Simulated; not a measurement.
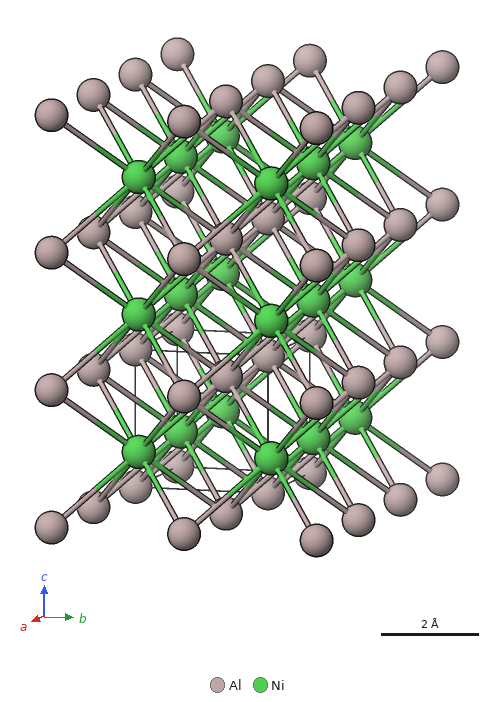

**Figure 1.** The structure (ball-and-stick view of the cell of the calculation, repeated 3 × 2 × 3, seen slightly off an axis). Near neighbours in the crystal (not all of them lie inside the picture): Al has 8 Ni at 2.51 Å; Ni has 8 Al at 2.51 Å.

Phonon calculation of AlNi

- system: AlNi (2 atoms in the cell)
- method: DFT PBE, scalar-relativistic, plane waves, PAW, no spin polarisation

The structure derives from a Materials Project entry. It belongs to a series of runs on one base structure; here: response run with phxg3.

**The program's output**
```
zone centre: on kpoints.mp_grid the ground state, and the responses unless they are solved on pairs of k-points, stand on 584 of the mesh's 3584 k-points, reduced under 8 symmetry operations, with k and −k counted as one. Each operation leaves every solved displacement unchanged or reverses it
Engine: dft, x86_64-unknown-linux-gnu
Pseudopotentials: kind: paw
Pseudopotential: Al, paw, valence charge 3, recommended cutoff 420 eV (normal), Al.paw
Pseudopotential: Ni, paw, valence charge 18, recommended cutoff 420 eV (normal), Ni.paw
Functional definition: PBE
  parameter kappa = 0.804
  parameter beta = 0.06672455060314922
  exchange = pbe_x(kappa = kappa, mu = beta*pi^2/3)
  correlation = pbe_c(beta = beta)
Crystal: 2 atoms, lattice volume = 24.243 Å³
Basis set: ecut = 420 eV, 461 PW (Γ), exchange–correlation on 60×60×60 points (27 copies of the dense FFT grid, shifted against one another)
Bands: 15, of which v1, the nominal top of the filled ones, is band 11 counted from 1 (10 counted from 0)
Symmetry: 16 space group operations
k-points: 584 of 3584 (irreducible under 8 space group operations)
Non-local potential: Al, projectors of the file, l = 0: 2, l = 1: 2, l = 2: 1
Non-local potential: Ni, projectors of the file, l = 0: 3, l = 1: 2, l = 2: 3, l = 3: 1
PAW form: soft (Blöchl's): semilocal exchange-correlation on the pseudo side does not see the compensation charge
PAW one-centre angular grid: Al, 110 points (default); XC on 64 Gauss nodes
PAW one-centre angular grid: Ni, 590 points (default); XC on 64 Gauss nodes
Initial density: superposition of atomic densities (neutral atoms: chi_scale 0, normalization atom), corrected by the library's trained network
Initial wavefunctions: pseudopotential atomic-orbital guess
Functional: x = pbe(κ = 0.804, μ = 0.2195149727645171), c = pbe(β = 0.06672455060314922)
SCF iter   1: F=—  HF=-6378.562565 eV  |F-HF|=—  |Δ(HF+E_count)|=         —  Δρ=3.20e-3  dr2=1.71e-3  ethr=1.77e-3  ⟨swp⟩=4.5  Hψ=39377  notcnv=0
preconditioner: auto → none  [metal: Δε(μ)=0.004 eV  Ē_g=9.539 eV  σ=0.150 eV  W_gap=0.01  n_scr=6 (ndim 8)  ℏωp=27.2 eV  f_vac=0.000  D(μ)=0.87/eV (n_scr^D=6)  sad-step TF]
SCF iter   2: F=—  HF=-6378.562518 eV  |F-HF|=—  |Δ(HF+E_count)|=   4.67e-5  Δρ=1.91e-3  dr2=7.16e-4  ethr=8.14e-6  ⟨swp⟩=1.7  Hψ=14694  notcnv=0
SCF iter   3: F=—  HF=-6378.562455 eV  |F-HF|=—  |Δ(HF+E_count)|=   6.35e-5  Δρ=1.76e-4  dr2=5.48e-6  ethr=3.41e-6  ⟨swp⟩=1.0  Hψ=8761  notcnv=0
SCF iter   4: F=—  HF=-6378.562454 eV  |F-HF|=—  |Δ(HF+E_count)|=   5.55e-7  Δρ=6.07e-5  dr2=3.64e-7  ethr=2.61e-8  ⟨swp⟩=2.2  Hψ=13010  notcnv=0
SCF iter   5: F=—  HF=-6378.562460 eV  |F-HF|=—  |Δ(HF+E_count)|=   6.24e-6  Δρ=9.10e-6  dr2=6.07e-9  ethr=1.73e-9  ⟨swp⟩=2.3  Hψ=13085  notcnv=0
SCF iter   6: F=—  HF=-6378.562460 eV  |F-HF|=—  |Δ(HF+E_count)|=  7.30e-10  Δρ=2.20e-6  dr2=3.62e-10  ethr=2.89e-11  ⟨swp⟩=2.5  Hψ=14819  notcnv=0
SCF iter   7: F=—  HF=-6378.562460 eV  |F-HF|=—  |Δ(HF+E_count)|=  6.64e-11  Δρ=3.35e-7  dr2=1.01e-11  ethr=1.72e-12  ⟨swp⟩=2.5  Hψ=12402  notcnv=0
SCF iter   8: F=-6378.562460 eV  HF=-6378.562460 eV  |F-HF|=1.82e-12  |Δ(HF+E_count)|=  9.09e-13  Δρ=3.76e-8  dr2=1.47e-13  ethr=1.00e-12  ⟨swp⟩=5.0  Hψ=31791  notcnv=0
SCF 1 converged in 8 iterations: F = -6378.562460 eV  dr2 = 1.47e-13
  greatest PAW one-centre occupation: 1.001 electrons in one spin orbital (limit 2), on the Ni atom at site 1 (counted from 0), in its partial waves of l = 1
DFPT response loops at Γ: preconditioner auto → Kerker (q_TF=auto, 2.664 Å⁻¹) (partly filled bands, converged f_vac=0.000); β = 1.00, the filter's whole step (`scf.mixing.beta` (0.50) is not read by the response loops under this deck's `scf.mixing.preconditioner`; to damp them name `kerker` or `kerker_dos`, under which they read `scf.mixing.beta`, and type it under 1.00, their step now; both keys bind the ground state too); Broyden in place of MSR1
SCF converged after 8 iterations
Free energy (F): -6378.562460 eV
Harris-Foulkes:  -6378.562460 eV  (|F-HF|=1.82e-12)
Internal energy: -6378.497673 eV  (E = F + TS)
E sigma→0 (E₀):  -6378.530067 eV
Entropy (-TS):   -0.064787 eV (-32.394 meV/atom)
Fermi energy:    13.772366 eV
--- Per-component energies (eV) ---
  E_band       = -340.529396
  E_kinetic    = 310.482120
  E_local      = -4465.509819  (includes V_loc(G=0)·N_el)
  E_nonlocal   = 647.699836
  E_hartree    = 1921.052797
  E_xc         = -126.051465
  E_vxc        = -140.329179  (∫ρ·V_xc dr)
  E_paw        = -2100.321352  (= ΣΔE_a)
  E_vpaw       = -534.978470  (= ΣTr[D̂ρ^β])
  E_aug_tail   = 0.000492  (compensation charges beyond the density's cutoff)
  E_ewald      = -2565.850281
  E_smearing   = -0.064787  (= −TS)
  E_closure    = 0.000000  (closes the sum)
  Σ components = -6378.562460   (vs F -6378.562460, Δ=0.00e0)
--- Band table (eV; the first three rows and the last of 584) ---
  k-point 0: bands = ["-89.5445", "-49.9461", "-49.9461", "-49.9456", "2.6885", "10.5706", "10.5706", "12.2342", "12.2342", "12.2355", "19.1584", "19.1806", "19.1806", "21.7887", "21.7935"]
  k-point 1: bands = ["-89.5444", "-49.9466", "-49.9460", "-49.9460", "2.7816", "10.5630", "10.5924", "12.1938", "12.1938", "12.2398", "18.1940", "19.3034", "19.3034", "21.7994", "22.6537"]
  k-point 2: bands = ["-89.5442", "-49.9496", "-49.9458", "-49.9458", "3.0593", "10.5158", "10.6540", "12.0850", "12.0850", "12.2518", "16.6126", "19.6606", "19.6606", "21.8168", "23.8860"]
  k-point 583: bands = ["-89.5406", "-49.9638", "-49.9638", "-49.9631", "9.7061", "9.7064", "9.7064", "12.7832", "12.7841", "15.7226", "15.7236", "15.7236", "17.3189", "18.1428", "18.1428"]
--- Phonons (Γ-DFPT): 4 representative perturbations + reference, on 584 of 3584 k-points (Σ response iterations 13) ---
  k mesh reduced under 8 symmetry operations, with k and −k counted as one. Each operation leaves every solved displacement unchanged or reverses it
  ASR residual: 3.827e-4 → 0.000e0 eV/Å²; symmetrization residual: 2.360e-6 eV/Å²
  ASR residual per site (eV/Å²): 1.20e-6 3.83e-4
  Γ frequencies (cm⁻¹): 0.00 0.00 0.00 288.47 288.47 288.53
  non-analytic LO–TO correction: not included (Born effective charges unavailable; polar crystals: no LO–TO splitting at Γ)
```

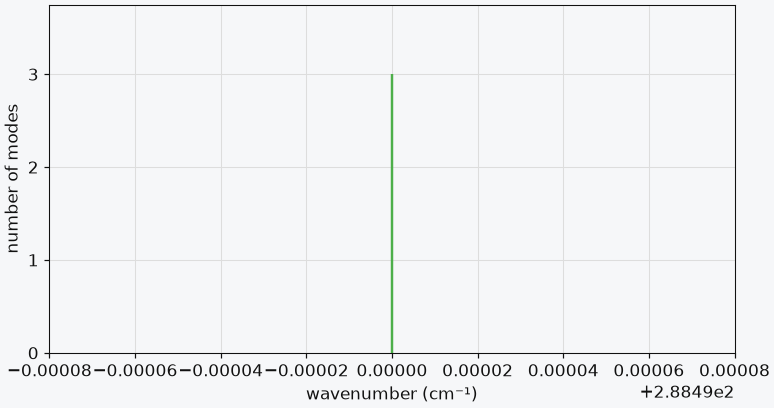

**Figure 2.** Optical phonons at the zone centre (no LO–TO term); neighbouring modes closer than 3 cm⁻¹ are counted in one stick. 3 modes from 288 to 289 cm⁻¹, none imaginary.

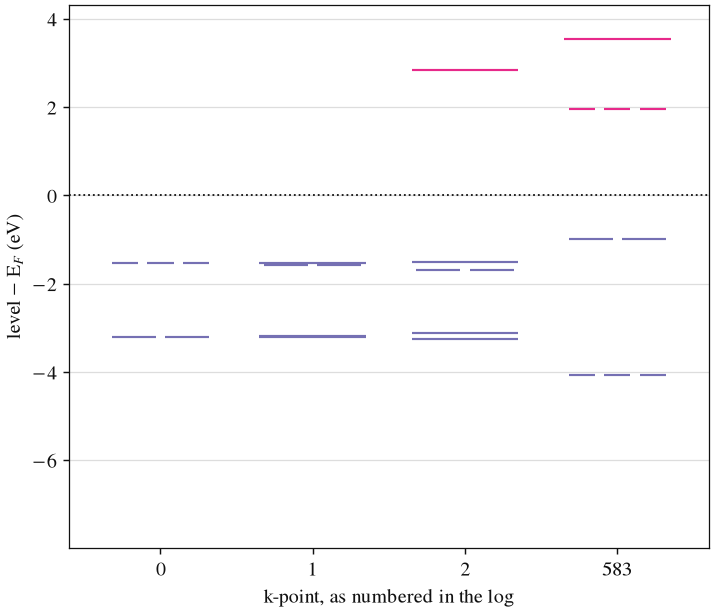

**Figure 3.** Kohn–Sham levels near the Fermi level (dotted) at the few k-points that the log prints; levels within 0.02 eV of each other stand side by side. The system is metallic on the full mesh.

The run was set up as follows.

**Input**
```yaml
crystal:
  lattice:
    - [2.0460877279, -2.0460877279, 0.0]
    - [2.0460877279, 2.0460877279, 0.0]
    - [0.0, 0.0, 2.8954166572]
  atoms:
    - { symbol: Al, position: [0.0, 0.0, 0.0] }
    - { symbol: Ni, position: [0.5, 0.5, 0.5] }
basis:
  ecutwfc: 420
  xc_grid: 3
kpoints:
  mp_grid: { grid: [16, 16, 14] }
hamiltonian:
  xc: pbe
scf:
  occupations: { method: fermi_dirac, width: 0.15 }
output:
  eigenvalues: true
phonons:
  method: dfpt
```

Launch command:
```bash
dft run input.yaml --threads 1 --pin off --max-ram 3072MiB --backend cpu --events-out ev --progress --plain --runs-dir out
```

**Summary**

```csv
quantity,value
outcome,converged
space group (tolerance 0.01 Å),Pm-3m (221)
electrons treated,21
free energy,−6378.5625 eV
Fermi energy,13.772 eV
gap on the k-point mesh,none (metallic)
hardware,"1 thread of Intel Xeon @ 2.50GHz (Skylake/Cascade Lake), 189 GiB of memory available, shared host"
wall time,2.6 min
peak memory,0.93 GiB
```

**Remarks**

Results for this metal are sensitive to the k-point mesh. The run has no spin polarisation, so a magnetic state may lie lower.
